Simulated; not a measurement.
## Charge state −1 of Li_i (4-fold void) in Li5SbO5 (C2/m)

One charge state (−1) of a self-interstitial in Li5SbO5 (C2/m), run in a cell of 88 host atoms with 1 Li put in.

Calculated with an electronic-structure code; plane-wave PAW DFT, PBEsol and r2SCAN; relaxation and single points of a defect supercell at fixed charge in a uniform background.

## 1. The starting structure

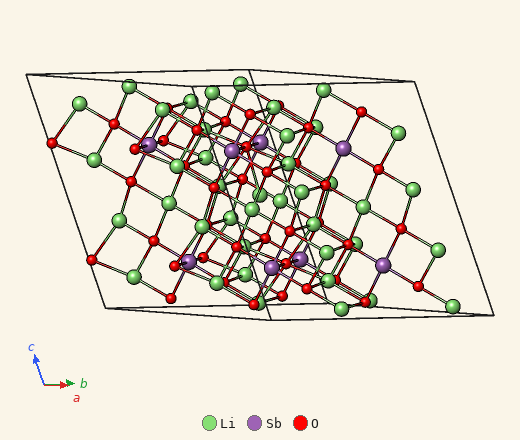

The cell as given, from a free direction (lithium green, antimony purple, oxygen red).

The cell holds 89 atoms: 41 Li, 8 Sb and 40 O. Its edges and angles: a = 10.478 Å, b = 10.478 Å, c = 11.601 Å, α = 107.4°, β = 107.4°, γ = 45.2°. It derives from Li5SbO5 (space group C2/m). Nearest the centre at fractional (0.243, 0.243, 0.294): Li89 at 0.00 Å, Li1 at 2.08 Å, Li3 at 2.08 Å, Li24 at 2.09 Å, Li46 at 2.09 Å, O19 at 2.35 Å, Li4 at 2.59 Å, O53 at 2.60 Å. The cell carries charge −1.

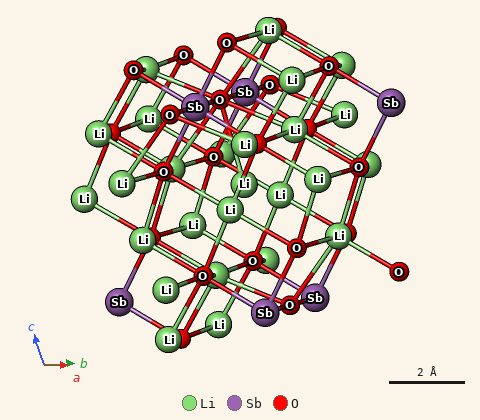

The atoms within 5 Å of the centre.

Screening for the image-charge correction: ε∞ = (3.28, 3.42, 3.24), ε0 = principal values (10.17, 11.71, 14.19), from a response run on this crystal (DFPT, PBEsol) at that run's own cell.

The cell's shortest repeat is 8.1 Å.

## 2. Relaxation, PBEsol

Random displacements of about 0.05 Å break the site symmetry at the start, so that the relaxation can reach a distorted minimum if there is one. Forces are taken at one point at (¼, ¼, ¼). The cell holds 1 electron more than the neutral one, with a uniform background that keeps it neutral on the whole.

The input, qm1.relax/input.yaml:

```yaml
crystal:
  lattice:
    - [9.67252098, -4.02857631, -0.00426999]
    - [9.67252098, 4.02857631, -0.00426999]
    - [-3.76185093, 0.0, 10.97365032]
  atoms:
    - { symbol: Li, position: [0.14416166, 0.14416166, 0.32854629] }
    - { symbol: Li, position: [0.0, 0.0, 0.25] }
    - { symbol: Li, position: [0.34427385, 0.34427385, 0.43001391] }
    - { symbol: Li, position: [0.15572615, 0.15572615, 0.06998609] }
    - { symbol: Li, position: [0.35583834, 0.35583834, 0.17145371] }
    - { symbol: Sb, position: [0.0, 0.0, 0.0] }
    - { symbol: O, position: [0.07251339, 0.07251339, 0.41288109] }
    - { symbol: O, position: [0.25, 0.25, 0.0] }
    - { symbol: O, position: [0.42104472, 0.42104472, 0.34073076] }
    - { symbol: O, position: [0.07895528, 0.07895528, 0.15926924] }
    - { symbol: O, position: [0.42748661, 0.42748661, 0.08711891] }
    - { symbol: Li, position: [0.14416166, 0.14416166, 0.82854629] }
    - { symbol: Li, position: [0.0, 0.0, 0.75] }
    - { symbol: Li, position: [0.34427385, 0.34427385, 0.93001391] }
    - { symbol: Li, position: [0.15572615, 0.15572615, 0.56998609] }
    - { symbol: Li, position: [0.35583834, 0.35583834, 0.67145371] }
    - { symbol: Sb, position: [0.0, 0.0, 0.5] }
    - { symbol: O, position: [0.07251339, 0.07251339, 0.91288109] }
    - { symbol: O, position: [0.25, 0.25, 0.5] }
    - { symbol: O, position: [0.42104472, 0.42104472, 0.84073076] }
    - { symbol: O, position: [0.07895528, 0.07895528, 0.65926924] }
    - { symbol: O, position: [0.42748661, 0.42748661, 0.58711891] }
    - { symbol: Li, position: [0.14416166, 0.64416166, 0.32854629] }
    - { symbol: Li, position: [0.0, 0.5, 0.25] }
    - { symbol: Li, position: [0.34427385, 0.84427385, 0.43001391] }
    - { symbol: Li, position: [0.15572615, 0.65572615, 0.06998609] }
    - { symbol: Li, position: [0.35583834, 0.85583834, 0.17145371] }
    - { symbol: Sb, position: [0.0, 0.5, 0.0] }
    - { symbol: O, position: [0.07251339, 0.57251339, 0.41288109] }
    - { symbol: O, position: [0.25, 0.75, 0.0] }
    - { symbol: O, position: [0.42104472, 0.92104472, 0.34073076] }
    - { symbol: O, position: [0.07895528, 0.57895528, 0.15926924] }
    - { symbol: O, position: [0.42748661, 0.92748661, 0.08711891] }
    - { symbol: Li, position: [0.14416166, 0.64416166, 0.82854629] }
    - { symbol: Li, position: [0.0, 0.5, 0.75] }
    - { symbol: Li, position: [0.34427385, 0.84427385, 0.93001391] }
    - { symbol: Li, position: [0.15572615, 0.65572615, 0.56998609] }
    - { symbol: Li, position: [0.35583834, 0.85583834, 0.67145371] }
    - { symbol: Sb, position: [0.0, 0.5, 0.5] }
    - { symbol: O, position: [0.07251339, 0.57251339, 0.91288109] }
    - { symbol: O, position: [0.25, 0.75, 0.5] }
    - { symbol: O, position: [0.42104472, 0.92104472, 0.84073076] }
    - { symbol: O, position: [0.07895528, 0.57895528, 0.65926924] }
    - { symbol: O, position: [0.42748661, 0.92748661, 0.58711891] }
    - { symbol: Li, position: [0.64416166, 0.14416166, 0.32854629] }
    - { symbol: Li, position: [0.5, 0.0, 0.25] }
    - { symbol: Li, position: [0.84427385, 0.34427385, 0.43001391] }
    - { symbol: Li, position: [0.65572615, 0.15572615, 0.06998609] }
    - { symbol: Li, position: [0.85583834, 0.35583834, 0.17145371] }
    - { symbol: Sb, position: [0.5, 0.0, 0.0] }
    - { symbol: O, position: [0.57251339, 0.07251339, 0.41288109] }
    - { symbol: O, position: [0.75, 0.25, 0.0] }
    - { symbol: O, position: [0.92104472, 0.42104472, 0.34073076] }
    - { symbol: O, position: [0.57895528, 0.07895528, 0.15926924] }
    - { symbol: O, position: [0.92748661, 0.42748661, 0.08711891] }
    - { symbol: Li, position: [0.64416166, 0.14416166, 0.82854629] }
    - { symbol: Li, position: [0.5, 0.0, 0.75] }
    - { symbol: Li, position: [0.84427385, 0.34427385, 0.93001391] }
    - { symbol: Li, position: [0.65572615, 0.15572615, 0.56998609] }
    - { symbol: Li, position: [0.85583834, 0.35583834, 0.67145371] }
    - { symbol: Sb, position: [0.5, 0.0, 0.5] }
    - { symbol: O, position: [0.57251339, 0.07251339, 0.91288109] }
    - { symbol: O, position: [0.75, 0.25, 0.5] }
    - { symbol: O, position: [0.92104472, 0.42104472, 0.84073076] }
    - { symbol: O, position: [0.57895528, 0.07895528, 0.65926924] }
    - { symbol: O, position: [0.92748661, 0.42748661, 0.58711891] }
    - { symbol: Li, position: [0.64416166, 0.64416166, 0.32854629] }
    - { symbol: Li, position: [0.5, 0.5, 0.25] }
    - { symbol: Li, position: [0.84427385, 0.84427385, 0.43001391] }
    - { symbol: Li, position: [0.65572615, 0.65572615, 0.06998609] }
    - { symbol: Li, position: [0.85583834, 0.85583834, 0.17145371] }
    - { symbol: Sb, position: [0.5, 0.5, 0.0] }
    - { symbol: O, position: [0.57251339, 0.57251339, 0.41288109] }
    - { symbol: O, position: [0.75, 0.75, 0.0] }
    - { symbol: O, position: [0.92104472, 0.92104472, 0.34073076] }
    - { symbol: O, position: [0.57895528, 0.57895528, 0.15926924] }
    - { symbol: O, position: [0.92748661, 0.92748661, 0.08711891] }
    - { symbol: Li, position: [0.64416166, 0.64416166, 0.82854629] }
    - { symbol: Li, position: [0.5, 0.5, 0.75] }
    - { symbol: Li, position: [0.84427385, 0.84427385, 0.93001391] }
    - { symbol: Li, position: [0.65572615, 0.65572615, 0.56998609] }
    - { symbol: Li, position: [0.85583834, 0.85583834, 0.67145371] }
    - { symbol: Sb, position: [0.5, 0.5, 0.5] }
    - { symbol: O, position: [0.57251339, 0.57251339, 0.91288109] }
    - { symbol: O, position: [0.75, 0.75, 0.5] }
    - { symbol: O, position: [0.92104472, 0.92104472, 0.84073076] }
    - { symbol: O, position: [0.57895528, 0.57895528, 0.65926924] }
    - { symbol: O, position: [0.92748661, 0.92748661, 0.58711891] }
    - { symbol: Li, position: [0.242796, 0.242796, 0.293623] }
  host:
    repeats: [2, 2, 2]
    atoms:
      - { symbol: Li, position: [0.28832333, 0.28832333, 0.65709259] }
      - { symbol: Li, position: [0.0, 0.0, 0.5] }
      # ... 9 more atoms of the perfect host
total_charge: -1
basis:
  ecutwfc: 420
  xc_grid: 2
hamiltonian:
  xc: pbesol
kpoints:
  mp_grid: { grid: [1, 1, 1], shift: [0.25, 0.25, 0.25] }
scf:
  occupations: { method: fixed }
  max_iter: 100
output:
  forces: true
  charged_corrections:
    epsilon: [3.28, 3.42, 3.24]
    static_epsilon: [[14.06, 0.0, 0.71], [0.0, 11.71, 0.0], [0.71, 0.0, 10.3]]
    defect_position: [0.242796, 0.242796, 0.293623]
relax:
  f_tol: 0.02
  max_steps: 80
  random_displacement: { amplitude: 0.05, seed: 9431 }
checkpoint:
  write: "../qm1.relax.run"
  compress: false
  write_wavefunctions: true
  write_every: 100000
```

The run is started by

```sh
$ dft run input.yaml --threads 4 --pin off --max-ram 7536MiB --backend cpu --events-out ev --progress --plain --runs-dir out
```

Numbers of over 12 decimals in the logs are rounded to 6 here.

Output:

```text
[... repeated set-up lines and file paths are left out, and long positions are rounded to six places ...]
Engine: dft, aarch64-unknown-linux-gnu
Pseudopotentials: kind: paw
Pseudopotential: Li, paw, valence charge 3, recommended cutoff 420 eV (normal), Li.paw
Pseudopotential: Sb, paw, valence charge 15, recommended cutoff 420 eV (normal), Sb.paw
Pseudopotential: O, paw, valence charge 6, recommended cutoff 420 eV (normal), O.paw
Functional definition: PBEsol
  exchange = pbesol_x
  correlation = pbesol_c
Crystal: 89 atoms, lattice volume = 855.080 Å³
Basis set: ecut = 420 eV, 16739 PW (Γ), exchange–correlation on 144×144×160 points (8 copies of the dense FFT grid, shifted against one another)
Bands: 331, of which v1, the nominal top of the filled ones, is band 242 counted from 1 (241 counted from 0)
Symmetry: 1 space group operations
k-points: 1
Non-local potential: Li, projectors of the file, l = 0: 3, l = 1: 2, l = 2: 1
Non-local potential: Sb, projectors of the file, l = 0: 2, l = 1: 2, l = 2: 2, l = 3: 2
Non-local potential: O, projectors of the file, l = 0: 2, l = 1: 2, l = 2: 1
PAW form: soft (Blöchl's): semilocal exchange-correlation on the pseudo side does not see the compensation charge
PAW frozen core: Sb, regenerated for the run's functional, and the local potential with it (the file was generated under x = pbe(κ = 0.804, μ = 0.219515), c = pbe(β = 0.066725))
PAW frozen core: O, regenerated for the run's functional, and the local potential with it (the file was generated under x = pbe(κ = 0.804, μ = 0.219515), c = pbe(β = 0.066725))
PAW one-centre angular grid: Li, 110 points (default); XC on 64 Gauss nodes
PAW one-centre angular grid: Sb, 590 points (default); XC on 64 Gauss nodes
PAW one-centre angular grid: O, 110 points (default); XC on 64 Gauss nodes
Initial density: superposition of atomic densities (neutral atoms scaled as one to the charged cell's electrons: chi_scale 0, normalization atom), corrected by the library's trained network
Initial wavefunctions: pseudopotential atomic-orbital guess
Functional: x = pbesol(κ = 0.804, μ = 0.123457), c = pbesol(β = 0.046)
SCF iter   1: F=—  HF=-82076.877169 eV  |F-HF|=—  |Δ(HF+E_count)|=         —  Δρ=2.05e-2  dr2=6.99e0  ethr=1.77e-3  ⟨swp⟩=5.0  Hψ=1031  notcnv=0  defer=86
preconditioner: auto → Resta (q_TF=auto, 2.481 Å⁻¹)  ε∞=3.3  [insulator: Δε(μ)=0.514 eV  Ē_g=15.159 eV  n_scr=214 (ndim 8)  ℏωp=22.8 eV  f_vac=0.076  ε∞_Penn≈3.3]
SCF iter   2: F=—  HF=-82075.894209 eV  |F-HF|=—  |Δ(HF+E_count)|=   9.83e-1  Δρ=7.54e-3  dr2=9.32e-1  ethr=1.44e-3  ⟨swp⟩=2.0  Hψ=423  notcnv=0  defer=85
SCF iter   3: F=—  HF=-82075.751400 eV  |F-HF|=—  |Δ(HF+E_count)|=   1.43e-1  Δρ=3.24e-3  dr2=8.62e-2  ethr=1.93e-4  ⟨swp⟩=2.0  Hψ=344  notcnv=0  defer=87
SCF iter   4: F=—  HF=-82075.740153 eV  |F-HF|=—  |Δ(HF+E_count)|=   1.12e-2  Δρ=1.80e-3  dr2=3.69e-2  ethr=1.78e-5  ⟨swp⟩=2.0  Hψ=442  notcnv=0  defer=87
SCF iter   5: F=—  HF=-82075.736186 eV  |F-HF|=—  |Δ(HF+E_count)|=   3.97e-3  Δρ=6.55e-4  dr2=8.43e-3  ethr=7.63e-6  ⟨swp⟩=2.0  Hψ=335  notcnv=0  defer=87
SCF iter   6: F=—  HF=-82075.734840 eV  |F-HF|=—  |Δ(HF+E_count)|=   1.35e-3  Δρ=2.33e-4  dr2=8.33e-4  ethr=1.74e-6  ⟨swp⟩=2.0  Hψ=332  notcnv=0  defer=87
SCF iter   7: F=—  HF=-82075.735001 eV  |F-HF|=—  |Δ(HF+E_count)|=   1.61e-4  Δρ=1.13e-4  dr2=2.61e-4  ethr=1.72e-7  ⟨swp⟩=2.0  Hψ=366  notcnv=0  defer=87
SCF iter   8: F=—  HF=-82075.735044 eV  |F-HF|=—  |Δ(HF+E_count)|=   4.29e-5  Δρ=7.11e-5  dr2=4.51e-5  ethr=5.40e-8  ⟨swp⟩=2.0  Hψ=358  notcnv=0  defer=87
SCF iter   9: F=-82075.735056 eV  HF=-82075.735054 eV  |F-HF|=1.81e-6  |Δ(HF+E_count)|=   9.92e-6  Δρ=2.68e-5  dr2=8.14e-6  ethr=2.07e-9  ⟨swp⟩=4.0  Hψ=978  notcnv=0
SCF 1 converged in 9 iterations: F = -82075.735056 eV  dr2 = 8.14e-6
  greatest PAW one-centre occupation: 1.000 electrons in one spin orbital (limit 2), on the Li atom at site 24 (counted from 0), in its partial waves of l = 0
relax step   1: F+E_penalty+E_count = -82075.73505606 eV  Δ(F+E_penalty+E_count) = +0.000e0 eV  max|allowed force component| = 2.442e0 eV/Å  Δτ_max = 0.0000 Å  (9 SCF iters, dr2 threshold 1.00e-5 eV, accepted)
[...]
relax step   2: F+E_penalty+E_count = -82077.30633227 eV  Δ(F+E_penalty+E_count) = -1.571e0 eV  max|allowed force component| = 9.848e-1 eV/Å  Δτ_max = 0.1476 Å  (7 SCF iters, dr2 threshold 1.00e-4 eV, accepted)
relax step   3: F+E_penalty+E_count = -82077.85961862 eV  Δ(F+E_penalty+E_count) = -5.533e-1 eV  max|allowed force component| = 4.538e-1 eV/Å  Δτ_max = 0.1936 Å  (7 SCF iters, dr2 threshold 6.06e-5 eV, accepted)
relax step   4: F+E_penalty+E_count = -82078.09812134 eV  Δ(F+E_penalty+E_count) = -2.385e-1 eV  max|allowed force component| = 2.431e-1 eV/Å  Δτ_max = 0.2000 Å  (7 SCF iters, dr2 threshold 3.35e-5 eV, accepted)
relax step   5: F+E_penalty+E_count = -82078.27951768 eV  Δ(F+E_penalty+E_count) = -1.814e-1 eV  max|allowed force component| = 4.731e-1 eV/Å  Δτ_max = 0.1953 Å  (8 SCF iters, dr2 threshold 1.26e-5 eV, accepted)
relax step   6: F+E_penalty+E_count = -82078.33073793 eV  Δ(F+E_penalty+E_count) = -5.122e-2 eV  max|allowed force component| = 6.395e-1 eV/Å  Δτ_max = 0.1789 Å  (7 SCF iters, dr2 threshold 6.43e-5 eV, accepted)
[...]
relax step  21: F+E_penalty+E_count = -82078.91479835 eV  Δ(F+E_penalty+E_count) = -2.527e-2 eV  max|allowed force component| = 1.012e-1 eV/Å  Δτ_max = 0.0398 Å  (9 SCF iters, accepted)
relax step  22: F+E_penalty+E_count = -82078.93042219 eV  Δ(F+E_penalty+E_count) = -1.562e-2 eV  max|allowed force component| = 1.352e-1 eV/Å  Δτ_max = 0.1000 Å  (7 SCF iters, dr2 threshold 4.02e-6 eV, accepted)
relax step  23: F+E_penalty+E_count = -82078.93584760 eV  Δ(F+E_penalty+E_count) = -5.425e-3 eV  max|allowed force component| = 7.736e-2 eV/Å  Δτ_max = 0.0629 Å  (6 SCF iters, dr2 threshold 7.18e-6 eV, accepted)
relax step  24: F+E_penalty+E_count = -82078.92678863 eV  Δ(F+E_penalty+E_count) = +9.059e-3 eV  max|allowed force component| = 3.787e-1 eV/Å  Δτ_max = 0.2000 Å  (9 SCF iters, dr2 threshold 1.96e-6 eV, rejected (line search))
relax step  25: F+E_penalty+E_count = -82078.95404652 eV  Δ(F+E_penalty+E_count) = -1.820e-2 eV  max|allowed force component| = 6.059e-2 eV/Å  Δτ_max = 0.0972 Å  (9 SCF iters, accepted)
relax step  26: F+E_penalty+E_count = -82078.96079573 eV  Δ(F+E_penalty+E_count) = -6.749e-3 eV  max|allowed force component| = 6.683e-2 eV/Å  Δτ_max = 0.0980 Å  (7 SCF iters, dr2 threshold 1.20e-6 eV, accepted)
relax step  27: F+E_penalty+E_count = -82078.96162584 eV  Δ(F+E_penalty+E_count) = -8.301e-4 eV  max|allowed force component| = 1.300e-1 eV/Å  Δτ_max = 0.0850 Å  (7 SCF iters, dr2 threshold 2.74e-6 eV, accepted)
relax step  28: F+E_penalty+E_count = -82078.96829522 eV  Δ(F+E_penalty+E_count) = -6.669e-3 eV  max|allowed force component| = 8.022e-2 eV/Å  Δτ_max = 0.0182 Å  (5 SCF iters, dr2 threshold 1.69e-5 eV, accepted)
relax step  29: F+E_penalty+E_count = -82078.96950810 eV  Δ(F+E_penalty+E_count) = -1.213e-3 eV  max|allowed force component| = 3.745e-2 eV/Å  Δτ_max = 0.0169 Å  (6 SCF iters, dr2 threshold 2.45e-6 eV, accepted)
[...]
relax step  30: F+E_penalty+E_count = -82078.97009764 eV  Δ(F+E_penalty+E_count) = -5.895e-4 eV  max|allowed force component| = 1.487e-2 eV/Å  Δτ_max = 0.0072 Å  (6 SCF iters, accepted)
NSCF: frozen V_eff on 1 k-points
the band table was solved once a step of the walk had ended and its energy, with any forces and stress, was formed, with the checks that follow a solve (1525 applications of the Hamiltonian). They found nothing against the state; [...]
SCF converged after 6 iterations
Free energy (F): -82078.970098 eV
Harris-Foulkes:  -82078.970098 eV  (|F-HF|=2.11e-8)
Internal energy: -82078.970098 eV  (E = F + TS)
E sigma→0 (E₀):  -82078.970098 eV
Fermi energy:    7.100374 eV
--- Per-component energies (eV) ---
  E_band       = -5089.057638
  E_kinetic    = 9676.504947
  E_local      = -35542.231472  (includes V_loc(G=0)·N_el)
  E_nonlocal   = 3564.626703
  E_hartree    = 14173.215150
  E_xc         = -4505.137421
  E_vxc        = -5154.284007  (∫ρ·V_xc dr)
  E_paw        = -42969.472167  (= ΣΔE_a)
  E_vpaw       = -5980.204521  (= ΣTr[D̂ρ^β])
  E_aug_tail   = 0.098755  (compensation charges beyond the density's cutoff)
  E_ewald      = -26480.640964
  E_core_change = 4.066372  (= ΣΔE_core)
  E_smearing   = -0.000000  (= −TS)
  E_closure    = 0.000000  (closes the sum)
  E_deformation_potential = -16.672624  (in the stress; not in F)
  Σ components = -82078.970098   (vs F -82078.970098, Δ=0.00e0)
--- Forces (eV/Å), atoms counted from 1 ---
  atom   1  Li     0.00180322    -0.00334465     0.00340715
  atom   2  Li     0.00014930    -0.00144257     0.00303968
  atom   3  Li    -0.00533794    -0.00130995     0.00335018
  atom   4  Li    -0.00077532     0.00155942    -0.00021769
  [... 14 atoms left out ...]
  atom  19  O     -0.00068251     0.00074997     0.00617002
  [... 4 atoms left out ...]
  atom  24  Li     0.00096003     0.00117103     0.00179351
  [... 4 atoms left out ...]
  atom  29  O      0.00713716    -0.00332466    -0.00256520
  [... 1 atom left out ...]
  atom  31  O     -0.00306609     0.00230645    -0.00594294
  [... 14 atoms left out ...]
  atom  46  Li    -0.00180363    -0.00126778     0.00326230
  [... 6 atoms left out ...]
  atom  53  O     -0.00202017    -0.00022292    -0.00695060
  [... 35 atoms left out ...]
  atom  89  Li     0.00311851    -0.00156509    -0.00180945
  max |Σ_I F_I| component: 6.28e-5 eV/Å
--- Charged-cell corrections in eV (Makov–Payne, q = -1.000 e, ε = [[14.060, 0.000, 0.710], [0.000, 11.710, 0.000], [0.710, 0.000, 10.300]]) ---
  F (periodic)     = -82078.970098  (uncorrected; the corrections below are reported, never added to it)
  E_corr1          = +0.174125  (monopole, q²α_M/2ε̄L, of the cell on which ε is isotropic)
  F Makov-Payne    = -82078.795972  (F + E_corr1; no measured alignment; for a localised charge, not one spread in a band: unchecked)
  no potential alignment in this run, which stands beside a crystal: run the host's input off dft write-host-input, and read the two finished runs by dft place-levels (neither reads a slab, a wire or a sheet, whose cell leaves a vacuum)
--- Band table (eV) ---
  k-point 0: bands = ["-37.7416", "-37.7215", "-37.6544", "-37.6182", [... 323 left out ...] "17.3544", "17.4201", "17.4567", "17.5488"]
--- Relaxed structure (30 steps of the walk, 26 accepted, 0 SCFs on fresh bases) ---
  F+E_penalty+E_count = -82078.97009764 eV   max|allowed force component| = 1.487e-2 eV/Å
  atoms:
    - { symbol: Li, position: [0.102384, 0.140950, 0.313757] }
    - { symbol: Li, position: [-0.010042, -0.007253, 0.249848] }
    - { symbol: Li, position: [0.343452, 0.380185, 0.433693] }
    - { symbol: Li, position: [0.163153, 0.151850, 0.074714] }
    [... 14 atoms left out ...]
    - { symbol: O, position: [0.247114, 0.261356, 0.536795] }
    [... 4 atoms left out ...]
    - { symbol: Li, position: [-0.046935, 0.537513, 0.262196] }
    [... 4 atoms left out ...]
    - { symbol: O, position: [0.095948, 0.548653, 0.407364] }
    [... 1 atom left out ...]
    - { symbol: O, position: [0.344538, 0.998558, 0.338242] }
    [... 14 atoms left out ...]
    - { symbol: Li, position: [0.529210, -0.026277, 0.255337] }
    [... 6 atoms left out ...]
    - { symbol: O, position: [0.944565, 0.391773, 0.334672] }
    [... 35 atoms left out ...]
    - { symbol: Li, position: [0.206874, 0.272004, 0.362864] }
```

Wall time 7.8 min (4 threads of Arm Neoverse V1, shared host); peak memory 1.9 GiB; 30 min of CPU time.

[end of part 1 of 2]

[Logs are printed without paths, hosts, clocks, repeated set-up lines and the standing remarks that a program may print on its own settings, such as how far it seeks lower states.]

[Hosts, paths, dates, database ids (printed as entryN), source tags and the programs' standing remarks are cut or masked in the printed files.]

[A defect's name tells the site on which it was built; relaxed atoms can leave that site.]

[For some hosts the program warned that the k-mesh of the response run may be too coarse for force constants and the static dielectric constant; such warnings are not shown here.]
